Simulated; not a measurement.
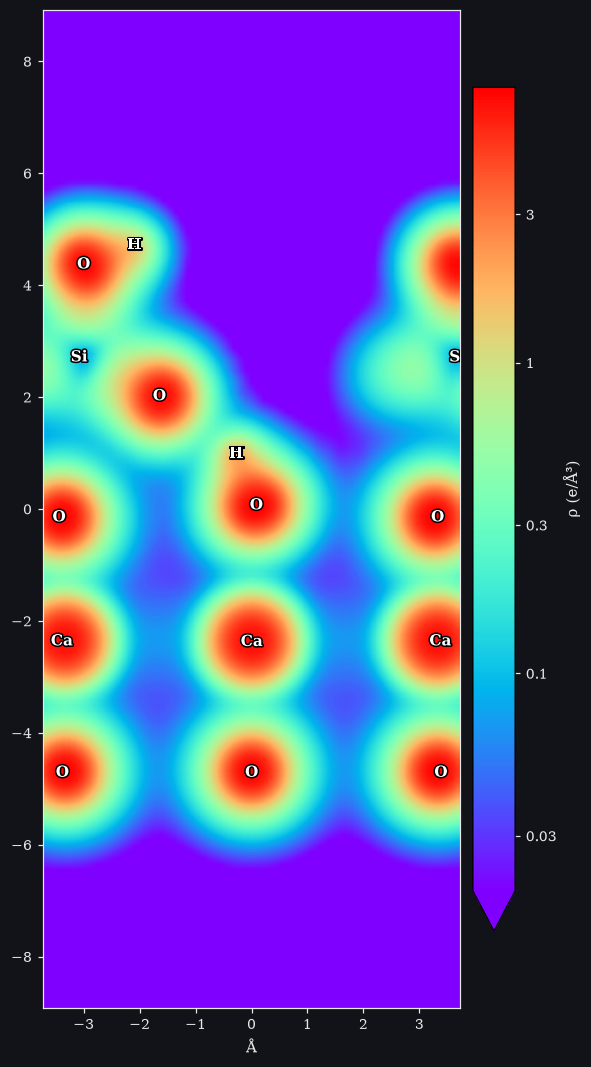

Ca12SiH4O16 (slab). Valence pseudo-density on the (100) plane of the calculation cell, a cut from vacuum to vacuum.

Level of theory: DFT PBE+D3(BJ), scalar-relativistic, plane waves, PAW.

```
CELL_PARAMETERS angstrom
6.76470 0.00000 0.00000
0.00000 6.76470 0.00000
0.00000 0.00000 25.59136
ATOMIC_POSITIONS crystal
Ca 0.25000 0.25000 0.31261
Ca 0.25000 0.75000 0.31261
Ca 0.75000 0.25000 0.31261
Ca 0.75000 0.75000 0.31261
O 0.50000 0.50000 0.31261
O 0.50000 0.00000 0.31261
O 0.00000 0.50000 0.31261
O 0.00000 0.00000 0.31261
Ca 0.50107 0.50049 0.40394
Ca 0.50083 0.99883 0.40435
Ca 0.99873 0.49966 0.40621
Ca 0.99931 0.00021 0.40472
O 0.75115 0.74816 0.40510
O 0.74913 0.25153 0.40597
O 0.24913 0.74784 0.40512
O 0.25108 0.25207 0.40547
Ca 0.75609 0.76057 0.50163
Ca 0.75150 0.23945 0.50139
Ca 0.24533 0.75719 0.49923
Ca 0.24653 0.24247 0.49904
O 0.00105 0.00459 0.49841
O 0.99919 0.49843 0.49781
O 0.50173 0.99130 0.49095
O 0.50169 0.51245 0.49932
O 0.47574 0.25645 0.57555
Si 0.46571 0.04473 0.60265
O 0.65463 0.88545 0.59059
O 0.47553 0.05621 0.66755
O 0.26414 0.90895 0.58776
H 0.49464 0.45855 0.53543
H 0.71841 0.85136 0.62338
H 0.47054 0.18987 0.68090
H 0.14314 0.97978 0.57829
```

**What do the fields say about this system?**

- Atoms in the plane: O, Ca, Si and H.
- O–H (0.97 Å): ρ at the midpoint is about 3.7 e/Å³.
- Si–O (1.59 Å): ρ is about 1.3 e/Å³ halfway.
- Ca–O (2.22 Å): ρ at the midpoint is about 0.39 e/Å³.
- Si–O (1.66 Å): ρ is about 1.2 e/Å³ halfway.
- Ca–O (2.34 Å): the density is about 0.3 e/Å³ at the midpoint.
- The density dies away to nearly zero in the vacuum.

Timing: the PBE+D3(BJ) single point behind this (33 atoms in its input) took 25 s of wall time on 4 threads of Arm Neoverse V1, with a peak memory of 3.1 GiB. Launch command: `dft run input.yaml --threads 4 --pin off --max-ram 10240MiB --backend cpu --events-out ev --progress --plain --runs-dir out`. The host was shared, so the time is rough. The program was a development build.
